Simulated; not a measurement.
# Lattice vibrations of LiCl along high-symmetry lines

LiCl, cubic, space group Fm3̄m (No. 225); a = 5.149 Å. Frequencies computed with PBE in Quantum ESPRESSO and phonopy by finite displacements in a 3 × 3 × 3 supercell (a plane-wave cutoff of 612 eV and 6 × 6 × 6 k-points for the unit cell), at the computed lattice constants. The density of states beside it is slightly smoothed.

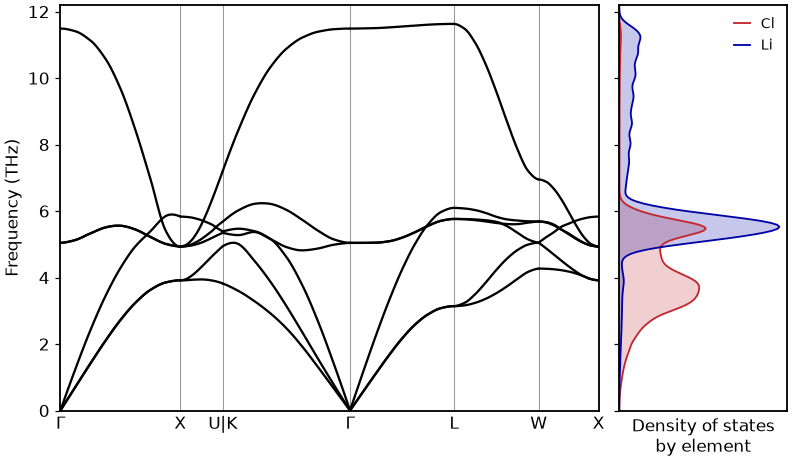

The primitive cell holds two atoms, which makes six branches: three acoustic ones and three optical ones. In the lowest 30 % of the frequency range Cl has 93 % of the density of states, in the highest quarter Li has 95 %. The density of states peaks near 5.52 THz; half of all modes lie below 5.31 THz. The slopes of the acoustic branches next to Γ give speeds of sound towards X of 2.9 km/s for the two transverse waves and 5.2 km/s for the longitudinal one. Along Γ–X, for example, the two lowest branches coincide: they are the transverse acoustic pair, which reaches 3.92 THz at X. With these modes the heat capacity at 300 K is 93 % of the Dulong–Petit value. Close to Γ the long-range electric field of the longitudinal optical vibrations matters: towards X the highest mode starts at 11.49 THz, while without that field no zone-centre mode would lie above 5.04 THz.

| point | frequencies (THz) |
| --- | --- |
| Γ | 0.00 (3×), 5.04 (2×), 11.49 |
| X | 3.92 (2×), 4.93 (3×), 5.83 |
| U, K | 3.82, 4.94, 5.35, 5.39, 5.68, 7.21 |
| L | 3.14 (2×), 5.76 (2×), 6.09, 11.63 |
| W | 4.27, 5.05 (2×), 5.69 (2×), 6.95 |

Wall times in the study that this comes from, which may hold more runs than are used here (PBE, LiCl, cutoff 45 Ry), on shared hosts:

| program | run | atoms | k-mesh | supercell | hardware | runs | wall time |
| --- | --- | --- | --- | --- | --- | --- | --- |
| Quantum ESPRESSO's pw.x | SCF | 2 | 6×6×6 | – | 4 MPI ranks of Arm Neoverse V1 | 1 | 2 s |
| Quantum ESPRESSO's pw.x | cell relaxation | 2 | 8×8×8 | – | 4 MPI ranks of Arm Neoverse V1 | 1 | 13 s |
| Quantum ESPRESSO's pw.x | SCF | 2 | 8×8×8 | – | 4 MPI ranks of Arm Neoverse V1 | 1 | 3.5 s |
| Quantum ESPRESSO's ph.x | phonons by linear response | 2 | 8×8×8 | – | 4 MPI ranks of Arm Neoverse V1 | 1 | 38 s |
| Quantum ESPRESSO's pw.x | SCF | 54 in the unit cell | 2×2×2 | 3×3×3 | 2 MPI ranks of Arm Neoverse V1 | 2 | 24 to 26 min each |

Each time is that of one step. Some steps read the files of earlier runs, which need not all be listed here.

[This study's Quantum ESPRESSO runs used version 7.5.]
